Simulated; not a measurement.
## Single-point calculation, with input and output: K₂Se

System: K₂Se (Fm-3m, 3 atoms in the cell).
Method: DFT r2SCAN, scalar-relativistic, plane waves, PAW, no spin polarisation.

The structure derives from an entry of the Crystallography Open Database. Figures and captions count atoms from 1; the log counts them from 0 in places.

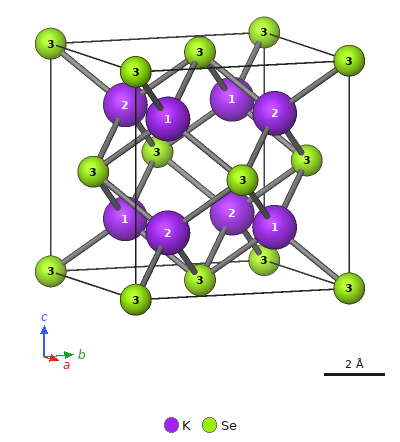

Fig. 1: The input geometry (ball-and-stick view of the cell 4 times as large as that of the calculation, set on its symmetry axes, seen slightly off an axis; atoms are numbered from 1 in the order of the input).

Input file
```yaml
crystal:
  lattice:
    - [0.0, 3.838, 3.838]
    - [3.838, 0.0, 3.838]
    - [3.838, 3.838, 0.0]
  atoms:
    - { symbol: K, position: [0.25, 0.25, 0.25] }
    - { symbol: K, position: [0.75, 0.75, 0.75] }
    - { symbol: Se, position: [0.0, 0.0, 0.0] }
basis:
  ecutwfc: 500
kpoints:
  mp_grid: { grid: [4, 4, 4] }
hamiltonian:
  xc: r2scan
scf:
  occupations: { method: gaussian, width: 0.1 }
output:
  forces: true
  stress: true
  eigenvalues: true
```

Run as:
```bash
dft run input.yaml --threads 1 --pin off --max-ram 2560MiB --backend cpu --events-out ev --progress --plain --runs-dir out
```

Output
```
Engine: dft, x86_64-unknown-linux-gnu
Pseudopotentials: kind: paw
Pseudopotential: K, paw, valence charge 9, recommended cutoff 500 eV (meta_gga), K.paw
Pseudopotential: Se, paw, valence charge 16, recommended cutoff 500 eV (meta_gga), Se.paw
Functional definition: r2SCAN
  parameter k0 = 0.174
  parameter k1 = 0.065
  parameter a1 = 4.9479
  exchange = r2scan_x(k0 = k0, k1 = k1, a1 = a1)
  correlation = r2scan_c
Crystal: 3 atoms, lattice volume = 113.069 Å³
Basis set: ecut = 500 eV, 2837 PW (Γ), exchange–correlation on 160×160×160 points (64 copies of the dense FFT grid, shifted against one another)
Bands: 21, of which v1, the nominal top of the filled ones, is band 17 counted from 1 (16 counted from 0)
Symmetry: 48 space group operations
Space group: Fm-3m (ITA 225), of the structure as read, at distance tolerance 4.8e-5 Å
k-points: 8 of 64
Non-local potential: K, projectors of the file, l = 0: 3, l = 1: 2, l = 2: 2
Non-local potential: Se, projectors of the file, l = 0: 2, l = 1: 2, l = 2: 3, l = 3: 1
PAW form: soft (Blöchl's): semilocal exchange-correlation on the pseudo side does not see the compensation charge
PAW frozen core: K, regenerated for the run's functional (the file was generated under x = pbe(κ = 0.804, μ = 0.2195149727645171), c = pbe(β = 0.06672455060314922))
PAW frozen core: Se, regenerated for the run's functional (the file was generated under x = pbe(κ = 0.804, μ = 0.2195149727645171), c = pbe(β = 0.06672455060314922))
PAW one-centre angular grid: K, 302 points (default); XC on 160 Gauss nodes
PAW one-centre angular grid: Se, 590 points (default); XC on 160 Gauss nodes
Initial density: superposition of atomic densities (neutral atoms: chi_scale 0, normalization atom), corrected by the library's trained network
Initial wavefunctions: pseudopotential atomic-orbital guess
Functional: x = r2scan, c = r2scan; τ floored in thin density (d = 2e-4 eV/Å³)
SCF iter   1: F=—  HF=-8566.964710 eV  |F-HF|=—  |Δ(HF+E_count)|=         —  Δρ=3.77e-3  dr2=2.53e-2  dr2_τ=5.23e-3  ethr=1.77e-3  ⟨swp⟩=5.5  Hψ=836  notcnv=0
preconditioner: auto → none  [insulator: Δε(μ)=2.706 eV  Ē_g=14.692 eV  σ=0.100 eV  W_gap=1.00  n_scr=14 (ndim 8)  ℏωp=15.6 eV  f_vac=0.192  D(μ)=0.00/eV (n_scr^D=0)  ε∞_Penn≈2.1]
SCF iter   2: F=—  HF=-8566.981939 eV  |F-HF|=—  |Δ(HF+E_count)|=   1.72e-2  Δρ=1.61e-3  dr2=2.24e-3  dr2_τ=4.39e-4  ethr=7.43e-5  ⟨swp⟩=2.6  Hψ=391  notcnv=0
SCF iter   3: F=—  HF=-8566.981816 eV  |F-HF|=—  |Δ(HF+E_count)|=   1.22e-4  Δρ=7.72e-4  dr2=2.85e-4  dr2_τ=1.90e-5  ethr=6.58e-6  ⟨swp⟩=2.5  Hψ=268  notcnv=0
SCF iter   4: F=—  HF=-8566.981993 eV  |F-HF|=—  |Δ(HF+E_count)|=   1.77e-4  Δρ=1.44e-4  dr2=1.11e-5  dr2_τ=3.20e-6  ethr=8.38e-7  ⟨swp⟩=2.9  Hψ=257  notcnv=0
SCF iter   5: F=—  HF=-8566.981998 eV  |F-HF|=—  |Δ(HF+E_count)|=   5.38e-6  Δρ=1.49e-5  dr2=1.92e-7  dr2_τ=2.10e-8  ethr=3.25e-8  ⟨swp⟩=3.0  Hψ=304  notcnv=0
SCF iter   6: F=-8566.981999 eV  HF=-8566.981999 eV  |F-HF|=5.68e-9  |Δ(HF+E_count)|=   3.52e-7  Δρ=1.92e-6  dr2=3.05e-9  dr2_τ=7.70e-10  ethr=2.94e-10  ⟨swp⟩=5.6  Hψ=726  notcnv=0
SCF 1 converged in 6 iterations: F = -8566.981999 eV  dr2 = 3.05e-9
  greatest PAW one-centre occupation: 1.000 electrons in one spin orbital (limit 2), on the Se atom at site 2 (counted from 0), in its partial waves of l = 2
```

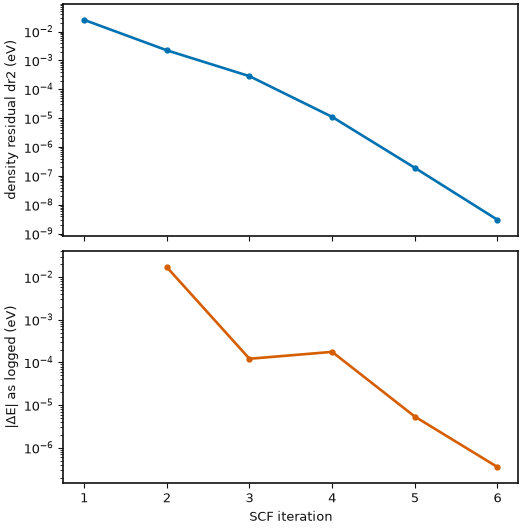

Fig. 2: Convergence of the self-consistent field: density residual dr2 and size of the energy change against the SCF iteration. The residual falls at every step.

```
SCF converged after 6 iterations
Free energy (F): -8566.981999 eV
Harris-Foulkes:  -8566.981999 eV  (|F-HF|=5.68e-9)
Internal energy: -8566.981999 eV  (E = F + TS)
E sigma→0 (E₀):  -8566.981999 eV
Fermi energy:    3.831316 eV
--- Per-component energies (eV) ---
  E_band       = -671.045077
  E_kinetic    = 628.087248
  E_local      = -4282.985547  (includes V_loc(G=0)·N_el)
  E_nonlocal   = -570.391348
  E_hartree    = 1924.935372
  E_xc         = -367.209304
  E_vxc        = -479.786146  (∫ρ·V_xc dr)
  E_paw        = -3500.830464  (= ΣΔE_a)
  E_vpaw       = 156.536405  (= ΣTr[D̂ρ^β])
  E_aug_tail   = -0.000213  (compensation charges beyond the density's cutoff)
  E_vtau       = 27.624829  (kinetic-family band-sum trace: ∫τ·v_τ [+ j·A + Jᵃ·Aᵃ] dr)
  E_ewald      = -2396.430602
  E_core_change = -2.157140  (= ΣΔE_core)
  E_smearing   = -0.000000  (= −TS)
  E_closure    = 0.000000  (closes the sum)
  Σ components = -8566.981999   (vs F -8566.981999, Δ=0.00e0)
--- Forces (eV/Å), atoms counted from 1 ---
  atom   1  K     -0.00000000     0.00000000     0.00000000
  atom   2  K     -0.00000000     0.00000000    -0.00000000
  atom   3  Se    -0.00000000     0.00000000    -0.00000000
  max |Σ_I F_I| component: 4.16e-17 eV/Å
--- Stress (GPa, compression-positive) ---
        0.042576       0.000000       0.000000
        0.000000       0.042576      -0.000000
        0.000000      -0.000000       0.042576
  P = ⅓ Tr σ = 0.0426 GPa (0.426 kbar)
--- Band table (eV; the first three rows and the last of 8) ---
  k-point 0: bands = ["-42.9562", "-42.9562", "-42.9562", "-42.9543", "-42.9543", "-27.9609", "-27.9077", "-10.7615", "-10.7615", "-10.7615", "-10.5870", "-10.5870", "-10.5870", "-7.8181", "2.4192", "2.4192", "2.4192", "5.1018", "8.3700", "8.3700", "10.4040"]
  k-point 1: bands = ["-42.9562", "-42.9562", "-42.9562", "-42.9543", "-42.9543", "-27.9528", "-27.9152", "-10.7558", "-10.7388", "-10.7388", "-10.6514", "-10.6152", "-10.6152", "-7.7298", "2.0922", "2.4706", "2.4706", "6.1548", "8.3974", "8.3974", "9.2126"]
  k-point 2: bands = ["-42.9562", "-42.9562", "-42.9562", "-42.9543", "-42.9543", "-27.9337", "-27.9336", "-10.7688", "-10.6926", "-10.6844", "-10.6844", "-10.6753", "-10.6753", "-7.6472", "1.9153", "2.5221", "2.5221", "7.4982", "7.6536", "8.5309", "8.5309"]
  k-point 7: bands = ["-42.9562", "-42.9562", "-42.9562", "-42.9543", "-42.9543", "-27.9334", "-27.9334", "-10.9118", "-10.8262", "-10.6855", "-10.6855", "-10.5492", "-10.5470", "-7.6032", "2.1786", "2.1786", "2.5321", "6.3943", "8.6733", "8.6733", "9.3221"]
```

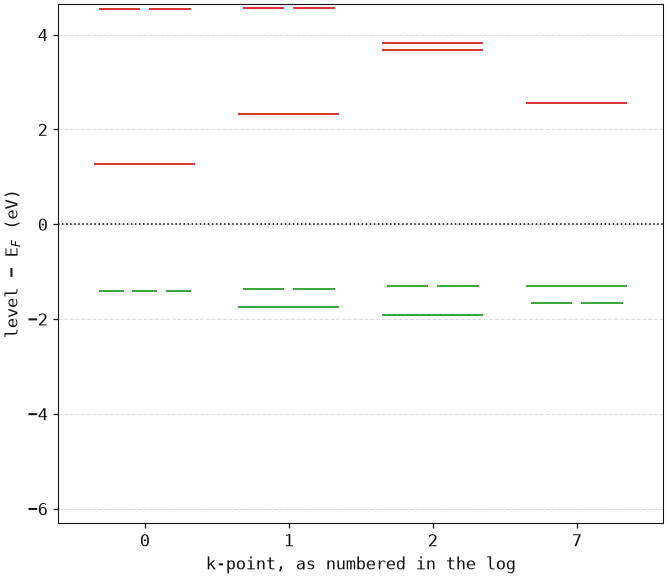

Fig. 3: Kohn–Sham levels near the Fermi level (dotted) at the few k-points that the log prints; levels within 0.02 eV of each other stand side by side. Among these points the highest filled and lowest empty levels are 2.57 eV apart; the gap on the full mesh, 2.55 eV, has an edge at a point that isn't printed.

Key numbers

| quantity | value |
| --- | --- |
| outcome | converged |
| space group (tolerance 0.01 Å) | Fm-3m (225) |
| electrons treated | 34 |
| free energy | −8566.9820 eV |
| Fermi energy | 3.831 eV |
| gap on the k-point mesh | 2.55 eV |
| pressure | 0.04 GPa |
| largest force (length of the vector) | under 0.001 eV/Å |
| hardware | 1 thread of Intel Xeon (Sapphire Rapids), 176 GiB of memory available, shared host |
| wall time | 3.7 s |
| peak memory | 0.65 GiB |
